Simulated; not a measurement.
**Ca: single-point calculation**

The run: single-point calculation of Ca (slab, 6 atoms in the cell). Method and program: DFT LDA, scalar-relativistic, plane waves, PAW, no spin polarisation.

The structure derives from a Materials Project entry. It belongs to a series of runs on one base structure; here: clean surface. Figures and captions count atoms from 1; the log counts them from 0 in places.

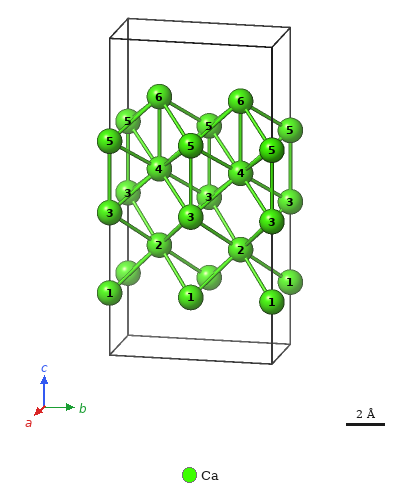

Figure 1. The structure (ball-and-stick view of the 1 × 2 repeat of the cell, with the vacuum cut short, seen slightly off an axis; atoms are numbered from 1 in the order of the input).

**The input**
```yaml
crystal:
  lattice:
    - [4.41040981, 0.0, 0.0]
    - [0.0, 4.41040981, 0.0]
    - [0.0, 0.0, 27.9805743183]
  atoms:
    - { symbol: Ca, position: [0.0, 0.0, 0.3037821849] }
    - { symbol: Ca, position: [0.5, 0.5, 0.3822693109] }
    - { symbol: Ca, position: [0.0, 0.0, 0.460756437] }
    - { symbol: Ca, position: [0.5, 0.5, 0.5312898776] }
    - { symbol: Ca, position: [0.0, 0.0, 0.6001673582] }
    - { symbol: Ca, position: [0.5, 0.5, 0.6722048384] }
basis:
  ecutwfc: 420.0
  fft_grid_basis: typed
kpoints:
  mp_grid: { grid: [16, 16, 1] }
hamiltonian:
  xc: lda
  pseudopotentials: { kind: paw }
scf:
  occupations: { method: gaussian, width: 0.1 }
output:
  forces: true
  eigenvalues: true
  band_densities:
    - { e_range: [-2.0, -1.0] }
    - { e_range: [-1.0, -0.5] }
    - { e_range: [-0.5, -0.25] }
    - { e_range: [-0.25, 0.0] }
    - { e_range: [0.0, 0.25] }
    - { e_range: [0.25, 0.5] }
    - { e_range: [0.5, 1.0] }
    - { e_range: [1.0, 1.5] }
  band_residual_tolerance: 1.0e-05
  write_potential: true
  elf: true
  write_density: true
  volumetric_format: npy
efield:
  axis: 3
  dipole_correction: true
  ramp_width: 0.04
checkpoint:
  read: start.run
  write: ck
  compress: false
  write_wavefunctions: false
  write_every: 100000
```

Machine: 1 thread of Arm Neoverse N1, 98 GiB of memory available, shared host.

Launch command:
```bash
dft run input.yaml --threads 1 --pin off --max-ram 2211MiB --backend cpu --events-out ev --progress --plain --runs-dir out
```

**The program's output**
```
Engine: dft, aarch64-unknown-linux-gnu
Pseudopotentials: kind: paw
Pseudopotential: Ca, paw, valence charge 10, recommended cutoff 420 eV (normal), Ca.paw
Functional definition: SPW92
  exchange = slater_x
  correlation = pw_c
Crystal: 6 atoms, lattice volume = 544.270 Å³
Basis set: ecut = 420 eV, 10757 PW (Γ)
Bands: 36, of which v1, the nominal top of the filled ones, is band 30 counted from 1 (29 counted from 0)
Symmetry: 8 space group operations
Space group: P4mm (ITA 99), of the structure as read, at distance tolerance 8.2e-5 Å
k-points: 45 of 256
Non-local potential: Ca, projectors of the file, l = 0: 3, l = 1: 2, l = 2: 2
PAW form: soft (Blöchl's): semilocal exchange-correlation on the pseudo side does not see the compensation charge
PAW frozen core: Ca, regenerated for the run's functional, and the local potential with it (the file was generated under x = pbe(κ = 0.804, μ = 0.2195149727645171), c = pbe(β = 0.06672455060314922))
PAW one-centre angular grid: Ca, 110 points (default); XC on 64 Gauss nodes
Initial density: read from a saved state, or passed on in memory by an earlier SCF of this step, an earlier step, the calling program or the single point that the run made first
Stability of the state it starts from, as read at its close in the unpolarized treatment: not read negative (Ritz values of 1 − χ₀K, real part plus size of imaginary part, from 1.2 to 1.3, by its mixing steps under the symmetry group of the SCF that read it)
Initial wavefunctions: pseudopotential atomic-orbital guess
Functional: x = slater, c = lda
iter 1 solved again at ethr=5.49e-5 eV; its pass at ethr=3.10e-3 eV (dr2=3.29e-2 eV) is discarded
SCF iter   1: F=—  HF=-10634.140586 eV  |F-HF|=—  |Δ(HF+E_count)|=         —  Δρ=3.01e-4  dr2=8.43e-3  ethr=5.49e-5  p=-0.002 e·Å  D=-6.73e-4 V/Å  ΔV_dip=0.02 eV  dr2_dipole=1.65e-3  V_vac-E_F(+/−)=2.83/2.82 eV  ⟨swp⟩=3.8  Hψ=12874  notcnv=0
efield: sawtooth ramp at fractional position 0.9800 (handed on by an earlier solve), width 0.0400; the density the first Hamiltonian is built on has a dipole p = -0.002 e·Å; the dipole correction subtracts the counter field D = -6.73e-4 V/Å, which shifts the + side's vacuum level by +0.02 eV against the − side's; the planar-averaged density in the ramp window peaks in size at 7.0e-7 e/Å³
preconditioner: auto → LDOS  [metal: Δε(μ)=0.018 eV  Ē_g=1.876 eV  σ=0.100 eV  W_gap=0.10  n_scr=60 (ndim 8)  ℏωp=5.5 eV  f_vac=0.475  D(μ)=9.24/eV (n_scr^D=50)  β→1.0]
SCF iter   2: F=—  HF=-10634.140159 eV  |F-HF|=—  |Δ(HF+E_count)|=   4.27e-4  Δρ=9.17e-5  dr2=7.44e-5  ethr=1.40e-5  p=-0.002 e·Å  D=-6.87e-4 V/Å  ΔV_dip=0.02 eV  dr2_dipole=4.66e-7  V_vac-E_F(+/−)=2.85/2.83 eV  ⟨swp⟩=1.2  Hψ=1627  notcnv=0
SCF iter   3: F=—  HF=-10634.140252 eV  |F-HF|=—  |Δ(HF+E_count)|=   9.35e-5  Δρ=4.06e-5  dr2=3.05e-5  ethr=1.24e-7  p=-0.002 e·Å  D=-6.16e-4 V/Å  ΔV_dip=0.02 eV  dr2_dipole=1.02e-6  V_vac-E_F(+/−)=2.85/2.84 eV  ⟨swp⟩=3.0  Hψ=2823  notcnv=0
SCF iter   4: F=—  HF=-10634.140252 eV  |F-HF|=—  |Δ(HF+E_count)|=   3.45e-7  Δρ=2.12e-5  dr2=3.70e-6  ethr=5.09e-8  p=-0.002 e·Å  D=-6.01e-4 V/Å  ΔV_dip=0.02 eV  dr2_dipole=2.52e-7  V_vac-E_F(+/−)=2.85/2.84 eV  ⟨swp⟩=2.0  Hψ=2431  notcnv=0
SCF iter   5: F=—  HF=-10634.140252 eV  |F-HF|=—  |Δ(HF+E_count)|=   7.22e-7  Δρ=3.97e-6  dr2=1.83e-7  ethr=6.17e-9  p=-0.002 e·Å  D=-5.89e-4 V/Å  ΔV_dip=0.02 eV  dr2_dipole=1.42e-9  V_vac-E_F(+/−)=2.85/2.84 eV  ⟨swp⟩=2.0  Hψ=2470  notcnv=0
SCF iter   6: F=-10634.140252 eV  HF=-10634.140252 eV  |F-HF|=3.04e-9  |Δ(HF+E_count)|=   6.37e-8  Δρ=1.27e-6  dr2=1.58e-8  ethr=1.67e-10  p=-0.002 e·Å  D=-5.84e-4 V/Å  ΔV_dip=0.02 eV  dr2_dipole=3.24e-13  V_vac-E_F(+/−)=2.85/2.84 eV  ⟨swp⟩=32.2  Hψ=14833  notcnv=0
SCF 1 converged in 6 iterations: F = -10634.140252 eV  dr2 = 1.58e-8
  greatest PAW one-centre occupation: 0.997 electrons in one spin orbital (limit 2), on the Ca atom at site 5 (counted from 0), in its partial waves of l = 0
NSCF: frozen V_eff on 45 k-points
efield: sawtooth ramp at fractional position 0.9800 (kept from the solve that this one continues, or follows in the run), width 0.0400; the density the first Hamiltonian is built on has a dipole p = -0.002 e·Å; the dipole correction subtracts the counter field D = -5.84e-4 V/Å, which shifts the + side's vacuum level by +0.02 eV against the − side's; the planar-averaged density in the ramp window peaks in size at 7.3e-7 e/Å³
WARN: The output density's exchange-correlation potential varies sharply where the density is thin. Do not read a vacuum level from v_tot or v_xc, or from such a field of the output density. On a cell that repeats whose density bears no net charge and no dipole along the vacuum's axis use v_es (v_loc + v_h of the components); under efield.dipole_correction with no amplitude use v_es + v_field, which holds any external_charges[].barrier, or the levels of the report's work_function block, which leave it out; under a non-zero efield.amplitude the vacuum is tilted and has no level; on a cell that repeats and bears such a dipole with no correction it is tilted too, and efield.dipole_correction with no amplitude gives each side of its ramp a level where efield: is served; in a cell that repeats whose density bears a net charge (total_charge, or a fill off its count) it is curved and has none; of a slab under crystal.periodic whose density bears no net charge use v_es, which has a level on each side, short of where the two are joined; of another it falls or rises all the way out and has none; of a slab beside external_charges read slab_vacuum_level instead, which it has where they leave it neutral. The grid or the basis barely resolves most such structure, and the values can differ between equally converged runs; as a rule a tighter scf.convergence.dr2_threshold does not remove it. Where the density itself ripples (under the LDA too) a higher basis.ecutwfc lessens it. The files hold the spikes' plane waves up to the density's cutoff. Files: v_tot_of_output_density and the like, and their columns of v_z.tsv (output.write_potential); v_xc_of_output_density and the like, and their columns of v_comp_z.tsv (output.write_potential_components). Measured: with its Gaussian average of σ = 0.25 Å subtracted twice, the exchange-correlation potential is over 0.1 eV at 4 of the grid points where the equally averaged density (valence and model cores) is under 1e-3 e/Å³, and 0.131 eV at the most among them, at an averaged density of 6.3e-6 e/Å³. The input density's (outcome.potential() and, of a run that writes arrays, v_tot and v_xc) is over 0.1 eV, so measured, at 8 points of its own thin density, 0.132 eV at the most. See output.write_potential in the manual, Limitations
SCF converged after 6 iterations
Free energy (F): -10634.140252 eV
Harris-Foulkes:  -10634.140252 eV  (|F-HF|=3.04e-9)
Internal energy: -10634.094899 eV  (E = F + TS)
E sigma→0 (E₀):  -10634.117575 eV
Entropy (-TS):   -0.045353 eV (-7.559 meV/atom)
Fermi energy:    0.786876 eV
Dipole field:    D = -0.000583 V/Å  (p = -0.001754 e·Å, saw-weighted, corrected)
Work function:   Φ+ = 2.8544 eV   Φ− = 2.8381 eV
Levels:          The Fermi level and band energies are counted from a zero that moves with the ramp; work functions are not
--- Per-component energies (eV) ---
  E_band       = -1300.032015
  E_kinetic    = 1648.933194
  E_local      = -29865.788644  (includes V_loc(G=0)·N_el)
  E_nonlocal   = 403.050209
  E_hartree    = 13957.392155
  E_xc         = -800.308938
  E_vxc        = -1005.607652  (∫ρ·V_xc dr)
  E_paw        = -4896.907056  (= ΣΔE_a)
  E_vpaw       = -395.390670  (= ΣTr[D̂ρ^β])
  E_aug_tail   = -0.000030  (compensation charges beyond the density's cutoff)
  E_efield     = 0.000001  (sawtooth field / dipole correction)
  E_vefield    = -0.008082  (∫n·V_field dr)
  E_ewald      = 8917.835217
  E_core_change = 1.698995  (= ΣΔE_core)
  E_smearing   = -0.045353  (= −TS)
  E_closure    = -0.000000  (closes the sum)
  Σ components = -10634.140252   (vs F -10634.140252, Δ=0.00e0)
--- Forces (eV/Å), atoms counted from 1 ---
  atom   1  Ca    -0.00000000     0.00000000     0.18697601
  atom   2  Ca    -0.00000000     0.00000000     0.08492921
  atom   3  Ca    -0.00000000     0.00000000    -0.26895712
  atom   4  Ca     0.00000000     0.00000000     0.01257378
  atom   5  Ca     0.00000000     0.00000000    -0.00807660
  atom   6  Ca    -0.00000000     0.00000000    -0.00738576
  max |Σ_I F_I| component: 5.95e-5 eV/Å
--- Band table (eV; the first three rows and the last of 45) ---
  k-point 0: bands = ["-41.7143", "-41.5266", "-40.8872", "-40.7820", "-40.6355", "-40.6130", "-22.9517", "-22.8946", "-22.8946", "-22.7746", "-22.7167", "-22.7167", "-22.1432", "-22.1046", "-22.1046", "-22.0306", "-22.0091", "-22.0091", "-21.9279", "-21.8839", "-21.8839", "-21.8571", "-21.8032", "-21.8032", "-3.1585", "-2.5748", "-1.7340", "-0.6896", "0.2276", "0.7498", "0.7647", "1.1142", "1.5225", "1.6114", "1.6173", "2.4377"]
  k-point 1: bands = ["-41.7143", "-41.5266", "-40.8871", "-40.7819", "-40.6353", "-40.6132", "-22.9517", "-22.8953", "-22.8945", "-22.7746", "-22.7174", "-22.7166", "-22.1433", "-22.1057", "-22.1043", "-22.0308", "-22.0099", "-22.0089", "-21.9275", "-21.8868", "-21.8833", "-21.8544", "-21.8041", "-21.8040", "-3.1235", "-2.5416", "-1.7035", "-0.6632", "0.2504", "0.7549", "0.7717", "1.1039", "1.5345", "1.5930", "1.6238", "2.3524"]
  k-point 2: bands = ["-41.7142", "-41.5265", "-40.8870", "-40.7818", "-40.6346", "-40.6138", "-22.9516", "-22.8974", "-22.8942", "-22.7746", "-22.7197", "-22.7162", "-22.1436", "-22.1087", "-22.1034", "-22.0312", "-22.0122", "-22.0084", "-21.9263", "-21.8929", "-21.8816", "-21.8489", "-21.8067", "-21.8064", "-3.0191", "-2.4427", "-1.6131", "-0.5857", "0.3163", "0.7221", "0.8259", "1.0617", "1.5164", "1.5744", "1.6592", "2.1940"]
  k-point 44: bands = ["-41.7126", "-41.5249", "-40.8851", "-40.7800", "-40.6246", "-40.6211", "-22.9478", "-22.9124", "-22.9124", "-22.7706", "-22.7355", "-22.7355", "-22.1349", "-22.1291", "-22.1291", "-22.0310", "-22.0310", "-22.0280", "-21.9116", "-21.9116", "-21.9031", "-21.8793", "-21.8045", "-21.8045", "-0.0901", "-0.0769", "0.4706", "0.4714", "0.7260", "0.7260", "0.8248", "0.8248", "1.0281", "1.0443", "1.0443", "1.0915"]
--- Band densities, each state counted as filled ---
  window                                       electrons  max residual (eV)  cut levels
  e_range: [-2, -1]                             3.429688             3.5e-9           0
  e_range: [-1, -0.5]                           2.695312             3.5e-9           0
  e_range: [-0.5, -0.25]                        1.453125             3.5e-9           0
  e_range: [-0.25, 0]                           1.343750             4.9e-9           0
  e_range: [0, 0.25]                            3.085938             1.5e-6           0
  e_range: [0.25, 0.5]                          2.656250             1.0e-6           0
  e_range: [0.5, 1]                             6.382812             7.4e-7           0
  e_range: [1, 1.5]                             7.343750             2.5e-6           0
```

**File band_densities.tsv**
```
# window	n_electrons	max_residual_ev	n_cut_levels
# fermi_ev = 0.786876
# range_zeros_ev = 0.786876
# range_zeros_ev: from where a range's energies are measured, in spin up and in spin down where the run solves two channels
e_range_-2_-1	3.429688	3.517e-9	0
e_range_-1_-0.5	2.695312	3.519e-9	0
e_range_-0.5_-0.25	1.453125	3.452e-9	0
e_range_-0.25_0	1.343750	4.923e-9	0
e_range_0_0.25	3.085938	1.520e-6	0
e_range_0.25_0.5	2.656250	1.007e-6	0
e_range_0.5_1	6.382812	7.404e-7	0
e_range_1_1.5	7.343750	2.500e-6	0
```

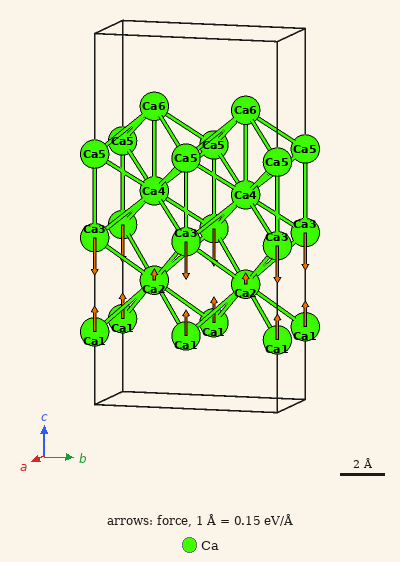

Figure 2. Forces on the atoms as orange arrows (ball-and-stick view of the 1 × 2 repeat of the cell, with the vacuum cut short, seen slightly off an axis; atoms are numbered from 1 in the order of the input); the smallest are left out. The largest act on Ca3 (0.27 eV/Å); Ca1 (0.19 eV/Å); Ca2 (0.08 eV/Å). The geometry is not a stationary point of this energy.

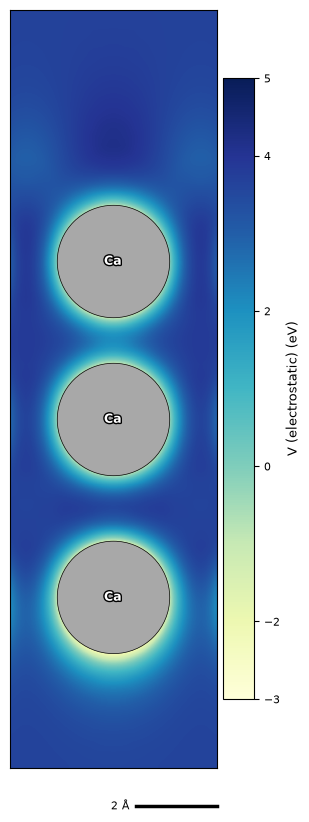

Figure 3. Electrostatic potential energy of an electron on the (100) plane of the calculation cell, a cut from vacuum to vacuum. Grey discs, where drawn, cover atomic cores. Atoms in the plane: Ca. Core electrons are frozen (PAW), so the fields are smoothed inside the atomic spheres.

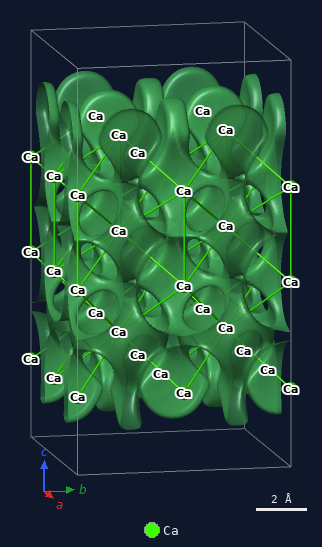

Figure 4. Isosurface of the electron localisation function at 0.5 (green), seen slightly off an axis. Only the valence region is drawn (cores and ρ < 0.01 e/Å³ removed). Sticks mark near contacts. Counts are for one cell; the picture repeats the cell along the surface. Profiles from the grid: Ca–Ca (3.67 Å): the ELF is about 0.20 at the midpoint; no shared electron pair. Ca–Ca (3.71 Å): the ELF is about 0.30 at the midpoint (no shared electron pair).

**Results in brief**

```csv
quantity,value
outcome,converged
electrons treated,60
free energy,−10634.1403 eV
"work function, top face",2.85 eV
"work function, bottom face",2.84 eV
Fermi energy,0.787 eV
gap on the k-point mesh,none (metallic)
work function (upper face),2.85 eV
largest force (length of the vector),0.269 eV/Å
wall time,6.6 min
peak memory,1.1 GiB
```

The program warns: the exchange-correlation potential is rough where the density is thin.
